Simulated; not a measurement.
# Magnons of NiHO₂

NiHO₂ in the trigonal space group P3m1, with a = 2.979 Å and c = 4.579 Å. Magnons computed with PBEsol with a Hubbard term (U − J = 6.0 eV on Ni, a chosen value on which the result depends), from exchange couplings between the atomic moments.

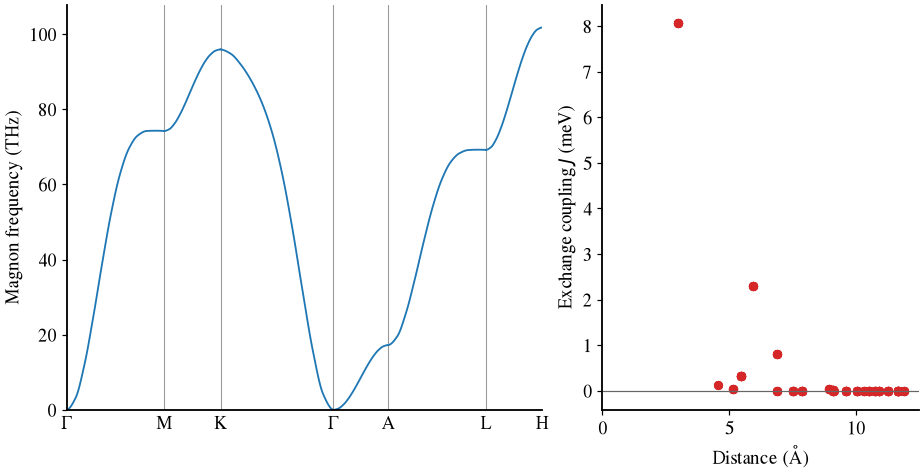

The order computed is ferromagnetic, with moments of 1.35 μB on Ni and −0.34 μB on O. It is the lowest of the few orders that were tried for this material, which needn't be the order found in nature. The energies reach up to 101.77 THz, at H. From Γ towards M the energy starts as the square of the wavevector, as it should in a ferromagnet. The right-hand panel shows the strongest couplings. The largest, 8.1 meV between Ni atoms 2.98 Å apart, favours parallel moments. Energies are minus the sum of J e·e′ over all pairs, each counted twice, with unit vectors e. The calculation is adiabatic: no gap from magnetic anisotropy, and no damping, which in a metal can wash out the upper branches.

Whether NiHO₂ takes this structure at room conditions isn't tested here.

Run time: 6.2 min on 2 threads of Arm Neoverse V1, shared host (SCF, exchange couplings and bands, from a saved state, PBEsol+U, spin-polarised, NiHO2, 4 atoms, k-mesh 12×12×8, cutoff 420 eV). The earlier runs whose files it reads are not counted.
